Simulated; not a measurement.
# V_O (0) in a 72-atom cell of SnO2 (P4_2/mnm), part 2 of 2

One charge state (0) of a vacancy in SnO2 (P4_2/mnm), run in a cell of 72 host atoms with 1 O taken out.

Plane-wave PAW DFT, PBEsol; relaxation and single points of a defect supercell.

So far: The starting structure; Relaxation, PBEsol.

### 3. Single point on the relaxed structure

Level of this step: plane-wave PAW DFT, PBEsol; single point of a neutral defect supercell on the structure relaxed with PBEsol; PAW set soft_1.

Defect states can disperse in a cell of this size, so the energy is taken again at a 2×2×2 shifted mesh, on the relaxed structure. This run also reports how far each state near the gap is spread.

The sampling is now a 2×2×2 shifted mesh.

File q0.point/input.yaml:

```yaml
crystal:
  checkpoint: "../q0.relax.run"
  host: checkpoint
basis:
  ecutwfc: 420
  xc_grid: 2
hamiltonian:
  xc: pbesol
  pseudopotentials: { kind: paw, paw: { folder: soft_1 }, xc_functional: pbe }
kpoints:
  mp_grid: { grid: [2, 2, 2], shift: [0.5, 0.5, 0.5] }
scf:
  occupations: { method: fermi_dirac, width: 0.01 }
  max_iter: 60
output:
  forces: true
  eigenvalues: true
  charged_corrections:
    epsilon: [4.6, 4.6, 4.91]
    static_epsilon: [13.48, 13.48, 10.41]
    defect_position: [0.403126, 0.59683, 0.5]
  eigenstates: { localisation: true }
  populations: true
  band_densities: [{ bands: [v1, v1] }, { bands: [c1, c1] }]
  write_density: true
  write_potential: true
  volumetric_format: npy
  elf: true
checkpoint:
  read: "../q0.relax.run"
  write: "../q0.point.run"
  compress: false
  write_wavefunctions: false
  write_every: 100000
```

Started as:

```bash
$ dft run input.yaml --threads 4 --pin off --max-ram 15073MiB --backend cpu --events-out ev --progress --plain --runs-dir out
```

Numbers of over 12 decimals in the logs are rounded to 6 here.

The program printed:

```text
[...]
crystal.checkpoint: the structure is that of <dir>, a `relax` run, at its step 6: its result, under pbesol at a charge of 0 e; 71 atoms read, 0 with a starting moment; crystal.structure_sha256 for this input is
[...]
Crystal: 71 atoms, lattice volume = 876.309 Å³
Basis set: ecut = 420 eV, 17113 PW (Γ), exchange–correlation on 128×128×144 points (8 copies of the dense FFT grid, shifted against one another)
Bands: 380, of which v1, the nominal top of the filled ones, is band 309 counted from 1 (308 counted from 0)
Symmetry: 1 space group operations
[...]
k-points: 4 of 8 (time reversal used)
[...]
Stability of the state it starts from, as read at its close in the unpolarized treatment: not read negative (Ritz values of 1 − χ₀K, real part plus size of imaginary part, from 1.1 to 1.2, by its mixing steps under no symmetry)
[...]
iter 1 solved again at ethr=4.44e-7 eV; its pass at ethr=3.10e-3 eV (dr2=2.74e-3 eV) is discarded
[...]
SCF iter   6: F=-169156.585222 eV  HF=-169156.585222 eV  |F-HF|=9.72e-9  |Δ(HF+E_count)|=   1.22e-7  Δρ=2.72e-6  dr2=6.96e-8  ethr=1.62e-11  ⟨swp⟩=13.0  Hψ=11777  notcnv=0
SCF 1 converged in 6 iterations: F = -169156.585222 eV  dr2 = 6.96e-8
[...]
SCF converged after 6 iterations
Free energy (F): -169156.585222 eV
[...]
Internal energy: -169156.585222 eV  (E = F + TS)
E sigma→0 (E₀):  -169156.585222 eV
Fermi energy:    10.701492 eV
[...]
--- Forces (eV/Å), atoms counted from 1 ---
  atom   1  Sn    -0.00544022    -0.01544868    -0.01805052
  atom   2  Sn    -0.00075004    -0.00127633     0.00373962
  [... 9 atoms left out ...]
  atom  12  O     -0.00043257     0.03338091     0.00756731
  [... 12 atoms left out ...]
  atom  25  Sn    -0.02207212     0.02610059    -0.00582808
  [... 1 atom left out ...]
  atom  27  O      0.01736724    -0.01521368     0.01389584
  [... 1 atom left out ...]
  atom  29  O     -0.00662495     0.00100225    -0.00636673
  [... 2 atoms left out ...]
  atom  32  O     -0.00369900     0.01182563     0.00598191
  [... 2 atoms left out ...]
  atom  35  O      0.00891349    -0.01249593    -0.01269542
  [... 10 atoms left out ...]
  atom  46  O      0.02200946    -0.00700746     0.00574719
  [... 14 atoms left out ...]
  atom  61  Sn     0.01638996    -0.00816729     0.01413240
  atom  62  O      0.01203748     0.01186237     0.01397490
  [... 4 atoms left out ...]
  atom  67  Sn     0.01176146    -0.02014474    -0.01098967
  [... 4 atoms left out ...]
  max |Σ_I F_I| component: 4.54e-5 eV/Å
--- Band table (eV) ---
[...]
[... further k-points left out ...]
--- Löwdin populations: 71 sites ---
  site symbol       q [e]
     0     Sn     12.2927
     1     Sn     12.2890
  [... 9 atoms left out ...]
    11      O      6.7892
  [... 12 atoms left out ...]
    24     Sn     12.4836
  [... 1 atom left out ...]
    26      O      6.7848
  [... 1 atom left out ...]
    28      O      6.7844
  [... 2 atoms left out ...]
    31      O      6.7844
  [... 2 atoms left out ...]
    34      O      6.7849
  [... 10 atoms left out ...]
    45      O      6.7843
  [... 14 atoms left out ...]
    60     Sn     12.5426
    61      O      6.7889
  [... 4 atoms left out ...]
    66     Sn     12.5451
  [... 4 atoms left out ...]
  spilling = 0.004879 (of n_electrons = 618.000000)
--- Band densities, each state counted as filled ---
  window                                       electrons  max residual (eV)  cut levels
  bands: [v1, v1]                               2.000000             3.5e-9           0
  bands: [c1, c1]                               2.000000             1.4e-4           0
```

The job ended after 1.8 min (4 threads of Arm Neoverse V2, shared host; peak memory 5.6 GiB; 7.2 min of CPU time).

Under PBEsol at a 2×2×2 shifted mesh the largest force component on this structure is 0.03 eV/Å.

States next to the filling edge at the first k-point, on the run's own zero (eigenstates.tsv). The participation number counts the atoms that a state is spread over, of 71; bands count from 0.

| spin | band | energy (eV) | occupation | participation | largest share on | share |
| --- | --- | --- | --- | --- | --- | --- |
| both | 303 | 8.438 | 2.00 | 33.2 | O15 | 0.06 |
| both | 304 | 8.511 | 2.00 | 30.3 | O41 | 0.06 |
| both | 305 | 8.517 | 2.00 | 37.7 | O59 | 0.04 |
| both | 306 | 8.553 | 2.00 | 40.0 | O44 | 0.04 |
| both | 307 | 8.849 | 2.00 | 46.1 | O39 | 0.03 |
| both | 308 | 10.046 | 2.00 | 17.7 | Sn67 | 0.12 |
| both | 309 | 11.433 | 0.00 | 59.3 | Sn67 | 0.04 |
| both | 310 | 11.996 | 0.00 | 17.7 | Sn25 | 0.19 |
| both | 311 | 12.226 | 0.00 | 18.7 | Sn61 | 0.14 |
| both | 312 | 12.916 | 0.00 | 60.1 | Sn61 | 0.04 |
| both | 313 | 13.015 | 0.00 | 58.6 | Sn2 | 0.04 |

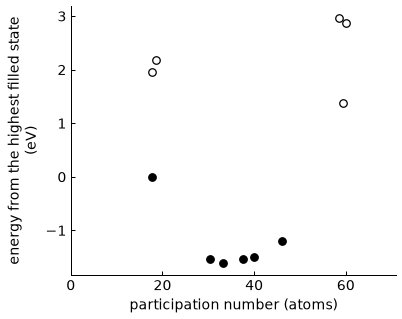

States next to the filling edge at the first k-point: energy against spread. Filled marks are occupied, open marks empty.

Under PBEsol at the first k-point of a 2×2×2 shifted mesh, the highest filled state is spread over 18 of 71 atoms, and the lowest empty one, 1.39 eV above it, is spread over 59 of 71 atoms.

Löwdin populations of the atoms near the centre, and their excess over far atoms of the same element, which can also hold differences between inequivalent host sites (the log counts sites from 0):

| atom | distance from the centre (Å) | electrons | excess |
| --- | --- | --- | --- |
| Sn61 | 2.04 | 12.543 | 0.251 |
| Sn67 | 2.04 | 12.545 | 0.254 |
| Sn25 | 2.07 | 12.484 | 0.192 |
| O46 | 2.62 | 6.784 | -0.011 |
| O29 | 2.87 | 6.784 | -0.011 |
| O32 | 2.88 | 6.784 | -0.011 |
| O27 | 2.88 | 6.785 | -0.010 |
| O35 | 2.88 | 6.785 | -0.010 |

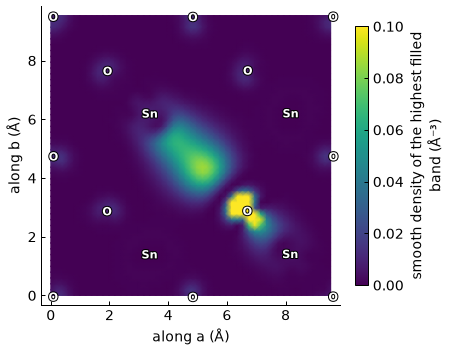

Smooth density of the highest filled band in the ab plane at fractional z = 0.500, through the centre, with atoms of Sn and O within 0.45 Å of it.

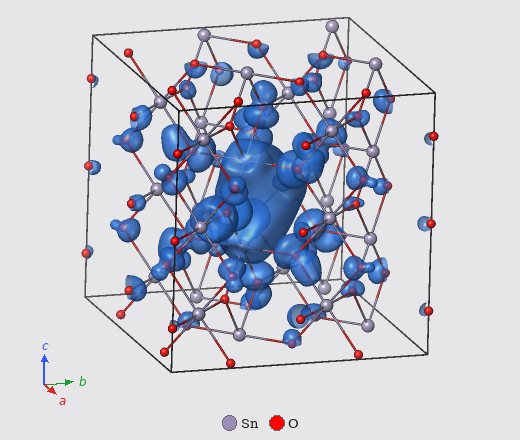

Surface of smooth density of the highest filled band = 0.0074 Å⁻³, which holds about 70 % of the integral of its size. Bonds to atoms that aren't drawn are left out.

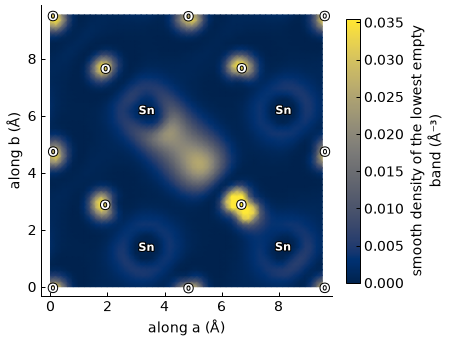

Smooth density of the lowest empty band in the ab plane at fractional z = 0.500, through the centre, with atoms of Sn and O within 0.45 Å of it.

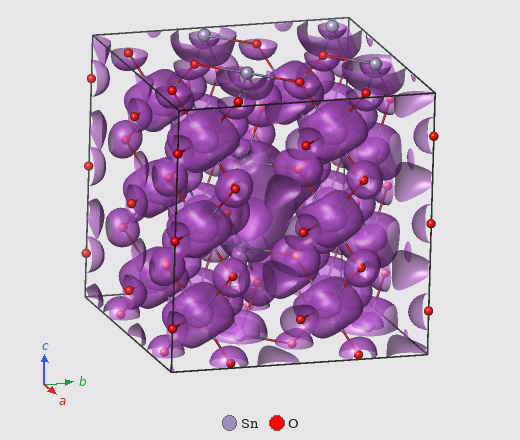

Surface of smooth density of the lowest empty band = 0.003 Å⁻³, which holds about 70 % of the integral of its size. Bonds to atoms that aren't drawn are left out.

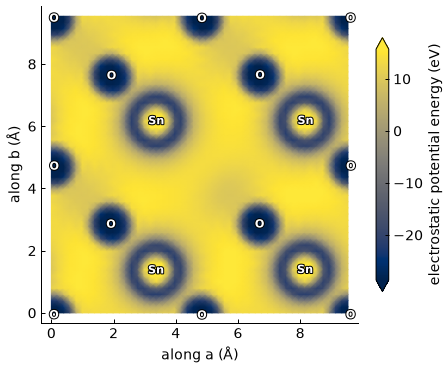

Electrostatic potential energy in the ab plane at fractional z = 0.500, through the centre, with atoms of Sn and O within 0.45 Å of it. With pseudopotentials it is smooth inside the atoms' cores, unlike the true potential.

From the caveats of place-levels on the PBEsol run of this state at a 2×2×2 shifted mesh, each cut to its opening words:

- charge 0: its displacements don't fall off away from the defect: farther atoms stand 0.012 Å off the host's places

### 4. Summary of results

| Quantity | Value |
| --- | --- |
| charge | 0 |
| total moment | none, the run has no spin polarisation |
| energy gained in the first finished relaxation of this state as set up | 1.58 eV, from the randomly displaced start |
| largest displacement from the ideal sites | 0.06 Å |
| atoms nearest to the centre | Sn 2.04, Sn 2.04, Sn 2.07, O 2.62, O 2.87, O 2.88, O 2.88, O 2.88, O 2.91, O 2.91, O 2.92, O 2.92 Å |
| highest filled state at the first k-point | spread over 18 of 71 atoms |
| lowest empty state at the first k-point | 1.39 eV above it, spread over 59 of 71 atoms |

What this shows: At charge 0 the cell relaxes by 1.58 eV from its start (a figure that depends in part on that start) in its first finished relaxation; after the last one (PBEsol) atoms stand up to 0.06 Å from the ideal sites; at the first k-point the highest filled state is spread over 18 of 71 atoms and the lowest empty one lies 1.39 eV above it. place-levels (PBEsol) holds charge 0 at 0 μB, and puts (+1/0) at 1.15 eV (no change of the lowest state) and (0/−1) at 0.95 eV (with band filling) (no change of the lowest state) above the valence top, with a gap of 0.92 eV. The energy fell by 1.577 eV from the randomly displaced start; against the sites as typed, O32 ends farthest off, by 0.06 Å, once the mean shift is taken out. What this leaves open: PBEsol makes the gap too small and tends to spread out bound carriers; spin–orbit coupling, which can matter with heavy atoms, is left out.

[Logs are printed without paths, hosts, clocks, repeated set-up lines and the standing remarks that a program may print on its own settings, such as how far it seeks lower states.]

[Hosts, paths, dates, database ids (printed as entryN), source tags and the programs' standing remarks are cut or masked in the printed files.]

[A defect's name tells the site on which it was built; relaxed atoms can leave that site.]

[For some hosts the program warned that the k-mesh of the response run may be too coarse for force constants and the static dielectric constant; such warnings are not shown here.]
